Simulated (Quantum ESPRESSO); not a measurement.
# Infrared lines of PbS

Galena (PbS) in the cubic space group Fm3̄m, with a = 5.928 Å. The modes were computed with PBE+D3(BJ) in Quantum ESPRESSO (a plane-wave cutoff of 544 eV and 12 × 12 × 12 k-points), at the computed lattice constants. Each line is drawn with a width of 4 cm⁻¹, chosen for the plot; the lines are those of transverse modes, and the longitudinal ones of polar modes lie higher.

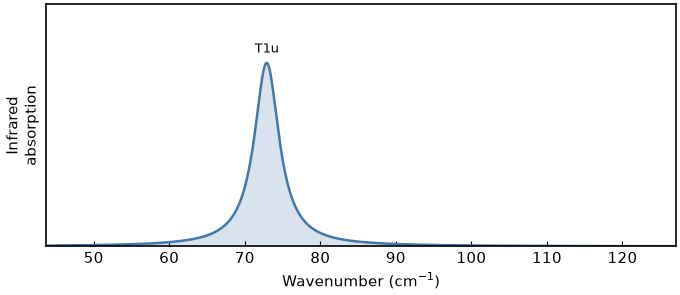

With two atoms in the primitive cell there are 3 optical modes. The two transverse ones lie at 72.9 cm⁻¹; the longitudinal one is lifted by its electric field.

The lowest polar modes of PbS at the zone centre depend strongly on volume, functional and k-points, so their values here are no measure of the real ones.

Wall times in the study that this comes from, which may hold more runs than are used here (PBE+D3(BJ), PbS, 2 atoms, k-mesh 12×12×12, cutoff 40 Ry), on shared hosts:

| program | run | hardware | wall time |
| --- | --- | --- | --- |
| Quantum ESPRESSO's pw.x | SCF | 4 MPI ranks of AMD EPYC 9R45 (Zen 5) | 8.9 s |
| Quantum ESPRESSO's ph.x | phonons by linear response | 4 MPI ranks of AMD EPYC 9R45 (Zen 5) | 1.7 min |
| Quantum ESPRESSO's dynmat.x | zone-centre modes, IR and Raman | 1 thread of AMD EPYC 9R45 (Zen 5) | 0.62 s |

Each time is that of one step. Some steps read the files of earlier runs, which need not all be listed here.

[This study's Quantum ESPRESSO runs used version 7.5.]
